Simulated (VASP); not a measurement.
# ZrO2: O into a neighbouring O vacancy, part 3 of 7

Wanted: the minimum-energy path in ZrO2 for this move: O into a neighbouring O vacancy. The start is a computed cell from the Materials Project.

VASP 6.6.1; PBEsol; plane waves and PAW (Zr_sv, O).

So far. Step 2 (Relax the host): The run ended after 3 ionic steps, 0.005 eV below its first step, once forces and stress met EDIFFG = -0.02.

## Step 3: Relax the start (continued)

Parts of OUTCAR (step 3):

```text
NELECT = 280

 ion  position               nearest neighbor table
   1  0.002  1.000  0.001-  27 2.18  26 2.18  24 2.19  17 2.19  30 2.19  21 2.20  20 2.21  23 2.22
                             2 3.56   7 3.56   8 3.56   4 3.58   5 3.58  10 3.58   6 3.59  10 3.59
   2  0.005  0.997  0.332-  15 2.15  24 2.16  28 2.17  18 2.19  25 2.20  22 2.20  21 2.20  31 2.23
                            11 3.51   1 3.56   7 3.57   8 3.57   9 3.57   5 3.58   6 3.58   5 3.59
   3  0.003  0.999  0.666-  16 2.17  26 2.18  29 2.19  25 2.19  22 2.21  32 2.22  23 2.23  19 2.24
                             9 3.54  12 3.55   4 3.57   6 3.58   5 3.58   7 3.58   8 3.59   2 3.59
   4  0.001  0.502  1.000-  23 2.16  29 2.17  14 2.17  27 2.19  18 2.20  33 2.21  24 2.22  20 2.22
                            12 3.56   5 3.57   7 3.57   3 3.57   6 3.58   1 3.58  10 3.58  10 3.59
   5  0.000  0.498  0.333-  28 2.18  18 2.19  19 2.19  21 2.19  34 2.20  25 2.20  27 2.20   4 3.57
                             8 3.57  11 3.57   2 3.58   1 3.58   3 3.58   2 3.59  10 3.59  11 3.60
   6  0.998  0.501  0.668-  35 2.16  22 2.17  20 2.17  19 2.19  13 2.19  26 2.20  29 2.20  28 2.21
                            11 3.56  12 3.56  10 3.56   9 3.56   3 3.58   4 3.58   2 3.58   1 3.59
   7  0.501  0.999  0.999-  32 2.15  17 2.16  23 2.18  24 2.19  15 2.20  33 2.21  14 2.21  30 2.22
                             1 3.56   2 3.57   4 3.57  10 3.58  11 3.58  12 3.58   3 3.58  10 3.59
   8  0.505  0.999  0.333-  21 2.16  34 2.17  31 2.18  30 2.19  16 2.20  25 2.20  15 2.23   9 3.50
                             1 3.56   5 3.57  11 3.57   2 3.57  12 3.58  10 3.59   3 3.59   2 3.60
   9  0.501  0.998  0.661-  31 2.13  16 2.14  35 2.18  22 2.20  13 2.22  32 2.23  26 2.23  17 2.26
                             8 3.50  12 3.50   3 3.54   6 3.56  11 3.57   2 3.57   6 3.60  10 3.61
  10  0.502  0.499  0.999-  20 2.17  33 2.18  30 2.19  35 2.20  27 2.20  17 2.20  14 2.22  12 3.54
                             6 3.56   7 3.58   1 3.58   4 3.58   4 3.59   1 3.59   8 3.59   5 3.59
  11  0.493  0.506  0.335-  13 2.15  15 2.17  28 2.19  34 2.19  33 2.20  31 2.22  18 2.25   2 3.51
                             6 3.56   8 3.57   9 3.57   5 3.57   7 3.58   5 3.60   8 3.60  10 3.60
  12  0.499  0.504  0.669-  16 2.17  14 2.17  35 2.18  19 2.19  29 2.20  34 2.23  13 2.26  32 2.26
                             9 3.50  10 3.54   3 3.55   4 3.56   6 3.56   8 3.58   7 3.58   6 3.61
  13  0.373  0.378  0.580-  11 2.15   6 2.19   9 2.22  12 2.26
  14  0.371  0.376  0.916-  12 2.17   4 2.17   7 2.21  10 2.22
  15  0.373  0.877  0.249-   2 2.15  11 2.17   7 2.20   8 2.23
  16  0.374  0.874  0.584-   9 2.14  12 2.17   3 2.17   8 2.20
  17  0.376  0.875  0.918-   7 2.16   1 2.19  10 2.20   9 2.26
  18  0.877  0.371  0.251-   5 2.19   2 2.19   4 2.20  11 2.25
  19  0.873  0.381  0.582-   5 2.19   6 2.19  12 2.19   3 2.24
  20  0.872  0.377  0.915-  10 2.17   6 2.17   1 2.21   4 2.22
  21  0.873  0.873  0.252-   8 2.16   5 2.19   1 2.20   2 2.20
  22  0.877  0.871  0.583-   6 2.17   9 2.20   2 2.20   3 2.21
  23  0.873  0.871  0.920-   4 2.16   7 2.18   1 2.22   3 2.23
  24  0.126  0.122  0.086-   2 2.16   1 2.19   7 2.19   4 2.22
  25  0.129  0.122  0.416-   3 2.19   2 2.20   5 2.20   8 2.20
  26  0.120  0.125  0.753-   3 2.18   1 2.18   6 2.20   9 2.23
  27  0.126  0.627  0.082-   1 2.18   4 2.19  10 2.20   5 2.20
[...]
34  0.625  0.629  0.415-   8 2.17  11 2.19   5 2.20  12 2.23
  35  0.629  0.626  0.749-   6 2.16  12 2.18   9 2.18  10 2.20

 Found      8 irreducible k-points:

   k-points           NKPTS =      8   k-points in BZ     NKDIM =      8   number of bands    NBANDS=    168

   dimension x,y,z NGX =    36 NGY =   36 NGZ =   54
   dimension x,y,z NGXF=    72 NGYF=   72 NGZF=  108

   ENCUT  =  400.0 eV  29.40 Ry    5.42 a.u.  11.69 11.69 17.53*2*pi/ulx,y,z

 E-fermi :   6.8467

 k-point     1 :       0.0000    0.0000    0.0000
  band No.  band energies     occupation
    ...
    136       6.1321      2.00000
    137       6.1694      2.00000
    138       6.2686      2.00000
    139       6.3942      2.00000
    140       6.6268      2.00000
    141      10.5692      0.00000
    142      10.6843      0.00000
    143      10.7187      0.00000
    144      10.7919      0.00000
    145      10.9581      0.00000
    ...

 k-point     2 :       0.5000    0.0000    0.0000
  band No.  band energies     occupation
    ...
    136       6.1849      2.00000
    137       6.3165      2.00000
    138       6.3381      2.00000
    139       6.4207      2.00000
    140       6.5332      2.00000
    141      10.7347      0.00000
    142      10.7582      0.00000
    143      10.8611      0.00000
    144      10.8991      0.00000
    145      10.9781      0.00000
    ...

  Total      -34.0910467    -34.1080929    -34.3621790     -0.8228469     -0.3072192     -0.2432789
  in kB     -139.9345272   -140.0044972   -141.0474518     -3.3775640     -1.2610517     -0.9985941
  external PRESSURE =    -140.3288254 kB  Pullay stress =       0.0000000 kB

  energy-cutoff  :      400.00
  volume of cell :      390.32
      direct lattice vectors                 reciprocal lattice vectors
     0.000000000  5.067202492  5.067202492    -0.098673775  0.098673775  0.098673775
     5.067202492  0.000000000  5.067202492     0.098673775 -0.098673775  0.098673775
     7.600803738  7.600803738  0.000000000     0.065782517  0.065782517 -0.065782517

 POSITION                                       TOTAL-FORCE (eV/Angst)
 -----------------------------------------------------------------------------------
      0.02413      0.02195      0.03319        -0.004320     -0.001413      0.005589
      2.48026      2.47972      0.07227        -0.010444     -0.006052     -0.003117
      5.00089      5.00114      0.09554        -0.007406     -0.004148     -0.012182
     10.11091     12.65962      7.58510         0.005755     -0.004156     -0.004244
      5.12967      7.52839      7.54061        -0.000169     -0.001391      0.021928
      7.56424      5.05724      2.55164        -0.004622      0.001317      0.007810
      7.59214     10.10770      2.51725        -0.005771      0.009029     -0.014005
      7.52867      5.13049      7.54127        -0.000930      0.003312      0.013534
      5.05748      7.56318      2.55195         0.004492     -0.002677      0.000785
     10.05216     10.05136      5.17147         0.008458      0.002549      0.011027
      5.11981      5.11985      5.13245        -0.006720     -0.011766     -0.013148
      7.63104      7.63033      5.05028        -0.010278     -0.012920      0.005771
      6.44562      6.44239      3.80964         0.003028      0.007863     -0.005604
      8.78747      8.79097      3.80312         0.003405      0.000320      0.011424
      6.35974      3.78049      6.29351         0.012595      0.005210     -0.006167
      8.78367      6.42193      6.29336        -0.002963      0.001071     -0.006575
     11.45214      8.76546      6.35874        -0.002459      0.003660     -0.004372
      3.78172      6.36046      6.29144         0.004686      0.018189     -0.000488
      6.42361      8.78496      6.29345         0.000976     -0.001431     -0.003163
      8.76346     11.44911      6.35989         0.002923     -0.007508     -0.006995
      6.35583      6.35776      8.89607         0.001398     -0.006110     -0.006201
      8.69159      8.69779      8.94276         0.003475     -0.003617      0.013418
     11.68529     11.68101      8.65478         0.002795      0.000991     -0.004869
      1.27478      1.27198      1.30823         0.009920      0.007842      0.013233
      3.85884      3.85899      1.48733        -0.005453     -0.008165      0.023642
      6.24239      6.24491      1.23489         0.000898      0.000321     -0.004595
      3.75628      1.61067      3.79429        -0.007780      0.003390     -0.004151
      6.00626      3.88156      3.72898         0.001957     -0.000771     -0.002990
      9.04974      6.20141      3.76157        -0.002207      0.002077     -0.009672
      1.61727      3.76012      3.79754        -0.001175     -0.009904     -0.000991
      3.88156      6.01278      3.72938         0.002129      0.001718     -0.000486
      6.19731      9.04536      3.76091        -0.000666      0.000189     -0.010074
      3.77362      3.77544      6.08998        -0.003347     -0.002016     -0.003186
      6.29156      6.29158      6.35253        -0.000015      0.003691     -0.004918
      8.92014      8.91727      6.42486         0.007836      0.011310      0.004030
 -----------------------------------------------------------------------------------
    total drift:                               -0.012064     -0.012700      0.000342

  FREE ENERGIE OF THE ION-ELECTRON SYSTEM (eV)
  ---------------------------------------------------
  free  energy   TOTEN  =      -369.3303142258 eV

  energy  without entropy=     -369.3303142258  energy(sigma->0) =     -369.33031423

 total charge
# of ion       s       p       d       tot
------------------------------------------
    1        2.170   6.045   1.322   9.536
    2        2.175   6.050   1.352   9.577
    3        2.174   6.048   1.337   9.560
    4        2.163   6.041   1.280   9.485
    5        2.187   6.068   1.404   9.658
    6        2.163   6.042   1.272   9.477
    7        2.164   6.041   1.281   9.486
    8        2.187   6.068   1.404   9.658
    9        2.163   6.042   1.272   9.477
   10        2.188   6.065   1.422   9.675
   11        2.188   6.068   1.412   9.668
   12        2.180   6.054   1.378   9.612
   13        1.584   3.532   0.000   5.116
   14        1.585   3.536   0.000   5.121
   15        1.585   3.542   0.000   5.127
   16        1.586   3.539   0.000   5.125
   17        1.585   3.531   0.000   5.115
   18        1.585   3.543   0.000   5.128
   19        1.586   3.539   0.000   5.125
   20        1.585   3.531   0.000   5.115
   21        1.583   3.540   0.000   5.123
   22        1.583   3.510   0.000   5.093
   23        1.587   3.509   0.000   5.096
   24        1.588   3.561   0.000   5.148
   25        1.583   3.525   0.000   5.107
   26        1.583   3.519   0.000   5.102
   27        1.584   3.503   0.000   5.087
   28        1.584   3.515   0.000   5.099
   29        1.583   3.514   0.000   5.097
   30        1.584   3.503   0.000   5.087
   31        1.584   3.515   0.000   5.099
   32        1.583   3.514   0.000   5.097
   33        1.582   3.508   0.000   5.090
   34        1.591   3.574   0.000   5.165
   35        1.588   3.548   0.000   5.136
--------------------------------------------------
tot         62.552 153.780  16.136 232.468

[... 1 part as in an earlier step ...]

[... 6 further parts left out ...]
```

Step by step (22 of 29):

```csv
step,energy less that of the first step (eV),largest force (eV/Å)
1,0.0000,4.4401
2,-2.1801,1.2988
4,-2.7470,0.7703
5,-2.8687,1.0183
6,-3.1125,0.7899
8,-3.2616,0.6008
9,-3.2681,0.6031
10,-3.3389,0.3997
12,-3.4043,0.3540
13,-3.4424,0.3892
14,-3.4873,0.3273
16,-3.5221,0.1613
17,-3.5221,0.1580
18,-3.5297,0.1200
20,-3.5343,0.0942
21,-3.5345,0.0993
22,-3.5376,0.0615
24,-3.5382,0.0771
25,-3.5402,0.0544
26,-3.5404,0.0680
28,-3.5413,0.0507
29,-3.5418,0.0256
```

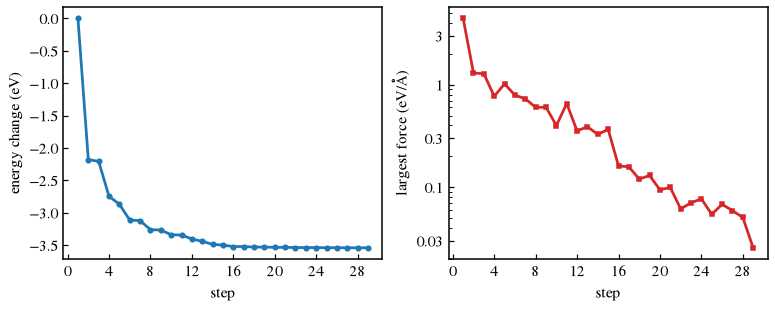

Energy and largest force along the relaxation.

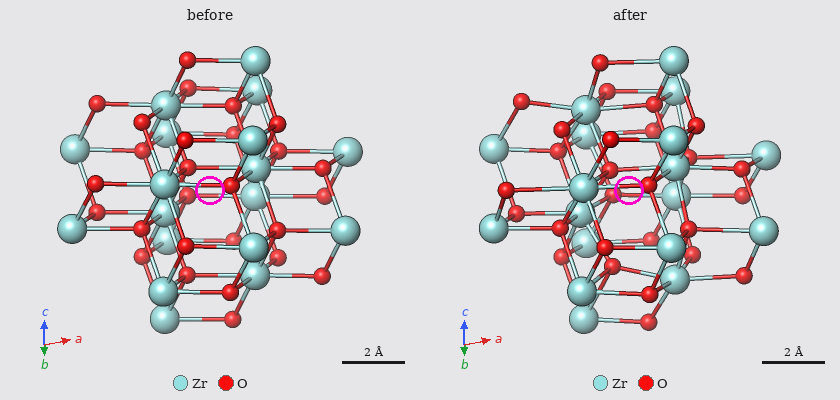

Before and after: the atoms that start within 5 Å of the centre. O23, which moves most, is ringed if it is among them. A ring with no atom in it marks the empty centre.

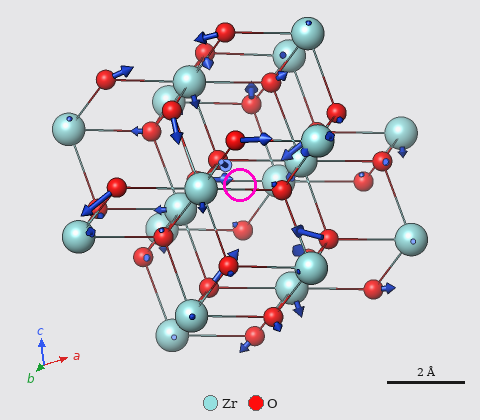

Displacements in the relaxation near the centre, exaggerated; the longest in the cell stands for 0.42 Å. A ring marks the centre wherever it is empty.

The atoms that moved most (Å):

```csv
atom,dx,dy,dz,length
O23,0.279,0.265,-0.180,0.425
O27,-0.042,0.353,-0.022,0.356
O30,0.350,-0.049,-0.012,0.354
O28,-0.332,0.114,-0.048,0.354
O31,0.064,-0.326,-0.069,0.340
O22,-0.154,-0.174,0.084,0.247
O25,0.075,0.044,0.215,0.232
O29,0.164,-0.146,-0.026,0.222
```

The relaxed structure:

```xyz
35
Lattice="0.0000 5.0672 5.0672 5.0672 0.0000 5.0672 7.6008 7.6008 0.0000" Properties=species:S:1:pos:R:3 pbc="T T T"
Zr    0.0241    0.0220    0.0332
Zr    2.4803    2.4797    0.0723
Zr    5.0009    5.0011    0.0955
Zr    2.5101   -0.0084    2.5179
Zr    5.1297    2.4612    2.4734
Zr    7.5642    5.0572    2.5516
Zr   -0.0087    2.5069    2.5173
Zr    2.4615    5.1305    2.4741
Zr    5.0575    7.5632    2.5519
Zr    2.4514    2.4506    5.1715
Zr    5.1198    5.1198    5.1325
Zr    7.6310    7.6303    5.0503
O     6.4456    6.4424    3.8096
O     8.7875    8.7910    3.8031
O     6.3597    3.7805    6.2935
O     8.7837    6.4219    6.2934
O    11.4521    8.7655    6.3587
O     3.7817    6.3605    6.2914
O     6.4236    8.7850    6.2934
O     8.7635   11.4491    6.3599
O     6.3558    6.3578    8.8961
O     8.6916    8.6978    8.9428
O    11.6853   11.6810    8.6548
O     1.2748    1.2720    1.3082
O     3.8588    3.8590    1.4873
O     6.2424    6.2449    1.2349
O     3.7563    1.6107    3.7943
O     6.0063    3.8816    3.7290
O     9.0497    6.2014    3.7616
O     1.6173    3.7601    3.7975
O     3.8816    6.0128    3.7294
O     6.1973    9.0454    3.7609
O     3.7736    3.7754    6.0900
O     6.2916    6.2916    6.3525
O     8.9201    8.9173    6.4249
```

This step gave:

| Property | Result |
| --- | --- |
| electronic cycles | 299 |
| electrons | 280 |
| free energy (TOTEN) | -369.3303 eV |
| Fermi energy | 6.847 eV |
| gap on the k-mesh | 3.942 eV |
| least direct gap on the k-mesh | 3.942 eV |

The run ended after 29 ionic steps, 3.542 eV below its first step, once the forces on the free atoms met EDIFFG = -0.05.

Measured cost of this study's runs, whether or not they are used above (VASP, PBEsol), all on 6 MPI ranks of Intel Xeon Platinum 8259CL at 2.50GHz (Skylake/Cascade Lake), shared host:

| run | formula | atoms | charge | k-mesh | cutoff | runs | wall time |
| --- | --- | --- | --- | --- | --- | --- | --- |
| cell relaxation | ZrO2 | 3 | 0 | 6×6×6 | 520 eV | 1 | 21 s |
| relaxation of atoms | Zr12O23 | 35 | +2 | 2×2×2 | 400 eV | 2 | 37 to 43 min each |
| nudged elastic band | Zr12O23 | 35 | +2 | 2×2×2 | 400 eV | 1 | 49 min |

(Part 3 of 7 ends here.)

[Lines on the potential files, build, host, timing and source positions are cut from VASP's logs without a mark.]

[Logs are printed without paths, hosts, clocks, repeated set-up lines and the standing remarks that a program may print on its own settings, such as how far it seeks lower states.]

[Hosts, paths, dates, database ids (printed as entryN), source tags and the programs' standing remarks are cut or masked in the printed files.]

[Runs that stopped without an error message from VASP are left out.]
